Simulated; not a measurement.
**Y: which structure is lowest**

Which of 3 starting structures gives the lowest energy for Y? Each is relaxed alike.

Method: DFT PBE, scalar-relativistic, plane waves, PAW.

### Step 1. The system as given

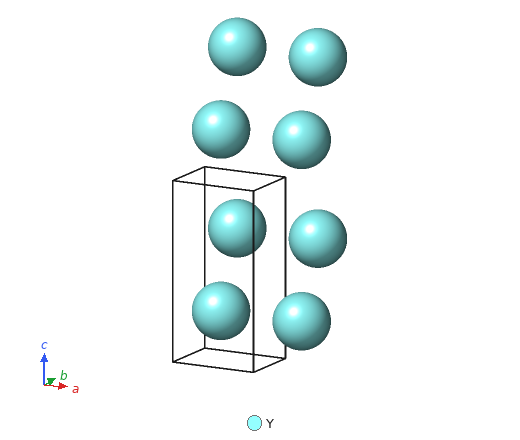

Start, viewed slightly off an axis; yttrium teal. 2×1×2 cells are drawn.

Coordinates:

```cif
data_structure
_symmetry_space_group_name_H-M 'P 1'
_symmetry_Int_Tables_number 1
_cell_length_a 3.6515
_cell_length_b 3.6515
_cell_length_c 5.7474
_cell_angle_alpha 90.000
_cell_angle_beta 90.000
_cell_angle_gamma 120.000
_cell_volume 66.37
loop_
_atom_site_label
_atom_site_type_symbol
_atom_site_fract_x
_atom_site_fract_y
_atom_site_fract_z
_atom_site_occupancy
Y1 Y 0.33333 0.66667 0.25000 1
Y2 Y 0.66667 0.33333 0.75000 1
```

This is candidate A: structure reported for this formula (P6_3/mmc, No. 194).

### Step 2. Probe: one point at the start (candidate A)

File input.yaml:

```yaml
crystal:
  lattice:
    - [3.6514992371, 0.0, 0.0]
    - [-1.8257496185, 3.1622911012, 0.0]
    - [0.0, 0.0, 5.7474]
  atoms:
    - { symbol: "Y", position: [0.3333333333, 0.6666666667, 0.25] }
    - { symbol: "Y", position: [0.6666666667, 0.3333333333, 0.75] }
basis:
  ecutwfc: 420
kpoints:
  mp_grid: { grid: [6, 6, 4] }
hamiltonian:
  xc: pbe
scf:
  occupations: { method: gaussian, width: 0.1 }
  lower_state_search: "off"
output:
  forces: true
  stress: true
  eigenvalues: true
```

The program printed (excerpt; [...] marks lines left out):

```text
[...]
SCF converged after 6 iterations
Free energy (F): -7697.357834 eV
[...]
E sigma→0 (E₀):  -7697.347926 eV
Entropy (-TS):   -0.019817 eV (-9.908 meV/atom)
Fermi energy:    9.268950 eV
[...]
--- Forces (eV/Å), atoms counted from 1 ---
  atom   1  Y      0.00000000     0.00000000     0.00000000
  atom   2  Y      0.00000000    -0.00000000    -0.00000000
[...]
--- Stress (GPa, compression-positive) ---
        0.105454       0.000000       0.000000
       -0.000000       0.105454      -0.000000
        0.000000      -0.000000      -1.069926
  P = ⅓ Tr σ = -0.2863 GPa (-2.863 kbar)
--- Band table (eV; the first three rows and the last of 21) ---
  k-point 0: bands = ["-33.4653", "-33.3956", "-13.7337", "-13.2818", "-13.2818", "-13.1968", "-13.1968", "-13.1604", "4.5858", "7.3817", "10.0514", "10.9619", "10.9619", "11.2366", "11.5522"]
[...]
```

It took 1.3 s on 1 thread of an x86-64 CPU, shared host; peak memory 0.37 GiB.

The probe gives pressure -0.3 GPa, largest force 0.00 eV/Å, gap on this mesh none (metal). By this gap the next run takes a mesh of 18×18×10.

### Step 3. Relaxing cell and atoms (candidate A)

Changes to input.yaml since step 2:

```diff
@@ -11,3 +11,3 @@
 kpoints:
-  mp_grid: { grid: [6, 6, 4] }
+  mp_grid: { grid: [18, 18, 10] }
 hamiltonian:
@@ -16,3 +16,2 @@
   occupations: { method: gaussian, width: 0.1 }
-  lower_state_search: "off"
 output:
@@ -21 +20,6 @@
   eigenvalues: true
+relax:
+  adjacent_minimum: "off"
+  f_tol: 0.01
+  max_steps: 80
+  cell: { stress_tol: 0.05 }
```

The program printed (excerpt; [...] marks lines left out):

```text
Warning: RAYON_NUM_THREADS=1 ignored (pool sized by the plan → 1); use --threads N
[...]
Pseudopotentials: kind: paw
Pseudopotential: Y, paw, valence charge 11, recommended cutoff 420 eV (normal), Y.paw
Functional definition: PBE
[...]
Crystal: 2 atoms, lattice volume = 66.366 Å³
Basis set: ecut = 420 eV, 1291 PW (Γ), exchange–correlation on 50×50×80 points (8 copies of the dense FFT grid, shifted against one another)
[...]
  F+E_penalty+E_count = -7697.34604124 eV   max|allowed force component| = 5.551e-17 eV/Å   (the final SCF, on the basis selected at the relaxed cell)
  cell:  # Å, volume = 65.7360 Å³
    - [3.656428702566937, -2.8906465762337503e-11, 8.684941076003572e-35]
    - [-1.8282143512584348, 3.166560143563996, -6.849597071999068e-35]
    - [1.8226606698296346e-34, -9.113303349148173e-35, 5.677513360628844]
  atoms:
    - { symbol: Y, position: [0.33333333333333326, 0.6666666666666666, 0.24999999999999997] }
    - { symbol: Y, position: [0.6666666666666665, 0.33333333333333326, 0.75] }
```

Run time: 42 s. Hardware: 1 thread of an x86-64 CPU, shared host; peak memory 0.52 GiB.

Relaxation path:

| step | E - E(step 1) (eV/cell) | largest force component (eV/Å) | pressure (GPa) | volume (Å³) |
| --- | --- | --- | --- | --- |
| 1 | 0.0000 | 0.0000 | -0.38 | 66.37 |
| 2 | -0.0021 | 0.0000 | 0.02 | 65.72 |
| 3 | -0.0022 | 0.0000 | 0.00 | 65.74 |
| 4 | -0.0022 | 0.0000 | 0.00 | 65.74 |

Step 1 is the start. Step 4 repeats the geometry before it on a plane-wave basis chosen anew for that cell, so its energy need not be comparable with the rows above.

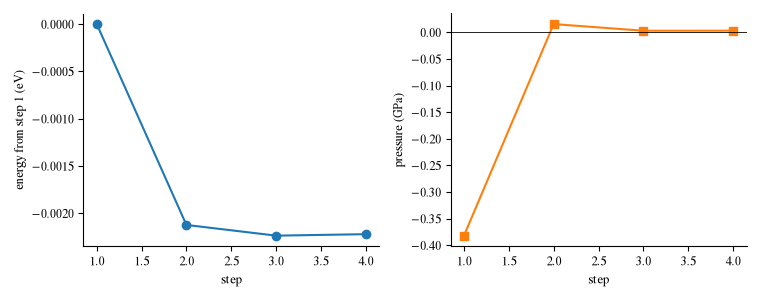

Energy and pressure along the relaxation.

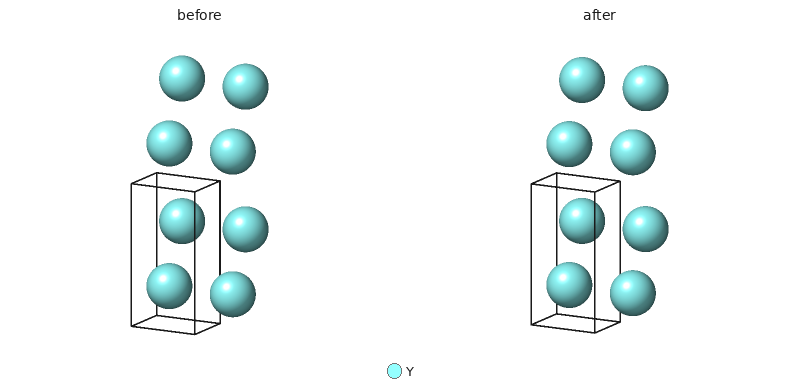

Before and after, at one scale.

|  | before | after | change |
| --- | --- | --- | --- |
| a (Å) | 3.651 | 3.656 | +0.1 % |
| b (Å) | 3.651 | 3.656 | +0.1 % |
| c (Å) | 5.747 | 5.678 | -1.2 % |
| volume (Å³/atom) | 33.18 | 32.87 | -0.9 % |
| shortest distance (Å) | 3.564 | 3.538 | -0.7 % |
| space group (0.01 Å) | P6_3/mmc | P6_3/mmc | same |

Forces and stress were held to the start's 24 operations: a distortion of lower symmetry was not tested.

### Step 4. Candidate B: structure listed in a database for this formula (R-3m, No. 166)

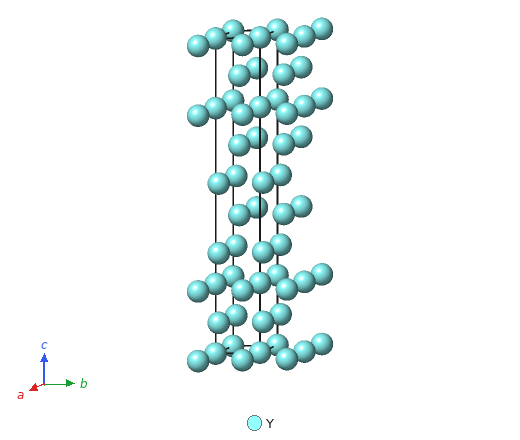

The start of candidate B, seen slightly off an axis (yttrium teal); 2×2×1 cells, with atoms on the faces drawn twice.

```cif
data_structure
_symmetry_space_group_name_H-M 'P 1'
_symmetry_Int_Tables_number 1
_cell_length_a 8.9759
_cell_length_b 8.9759
_cell_length_c 8.9759
_cell_angle_alpha 23.468
_cell_angle_beta 23.468
_cell_angle_gamma 23.468
_cell_volume 100.71
loop_
_atom_site_label
_atom_site_type_symbol
_atom_site_fract_x
_atom_site_fract_y
_atom_site_fract_z
_atom_site_occupancy
Y1 Y 0.00000 0.00000 0.00000 1
Y2 Y 0.22112 0.22112 0.22112 1
Y3 Y 0.77888 0.77888 0.77888 1
```

### Step 5. Quick check of gap, pressure and forces (candidate B)

File input.yaml:

```yaml
crystal:
  lattice:
    - [1.8253862983, 1.0538872707, 8.7249510165]
    - [-1.8253862983, 1.0538872707, 8.7249510165]
    - [0.0, -2.1077745414, 8.7249510165]
  atoms:
    - { symbol: "Y", position: [0.0, 0.0, 0.0] }
    - { symbol: "Y", position: [0.22112445, 0.22112445, 0.22112445] }
    - { symbol: "Y", position: [0.77887555, 0.77887555, 0.77887555] }
basis:
  ecutwfc: 420
kpoints:
  mp_grid: { grid: [6, 6, 6] }
hamiltonian:
  xc: pbe
scf:
  occupations: { method: gaussian, width: 0.1 }
  lower_state_search: "off"
output:
  forces: true
  stress: true
  eigenvalues: true
```

The program printed (excerpt; [...] marks lines left out):

```text
Warning: RAYON_NUM_THREADS=1 ignored (pool sized by the plan → 1); use --threads N
[...]
[... 3 set-up lines as earlier in the session ...]
[...]
Crystal: 3 atoms, lattice volume = 100.708 Å³
Basis set: ecut = 420 eV, 1937 PW (Γ), FFT grids on a1−a3, a2−a3, a3, exchange–correlation on 50×50×120 points (8 copies of the dense FFT grid, shifted against one another)
[...]
Fermi energy:    9.141567 eV
[...]
--- Forces (eV/Å), atoms counted from 1 ---
  atom   1  Y     -0.00000000    -0.00000000     0.00000000
  atom   2  Y      0.00000000     0.00000000     0.11858514
  atom   3  Y     -0.00000000    -0.00000000    -0.11858514
[...]
--- Stress (GPa, compression-positive) ---
       -1.024091       0.000000      -0.000000
        0.000000      -1.024091      -0.000000
       -0.000000      -0.000000      -1.558818
  P = ⅓ Tr σ = -1.2023 GPa (-12.023 kbar)
--- Band table (eV; the first three rows and the last of 32) ---
[... band rows left out ...]
[...]
```

Wall time 3.2 s (1 thread of an x86-64 CPU, shared host); peak memory 0.41 GiB.

Read-out: pressure -1.2 GPa, largest force 0.12 eV/Å, gap on this mesh none (metal). By this gap the next run takes a mesh of 15×15×15.

(Continued in part 2 of 3.)
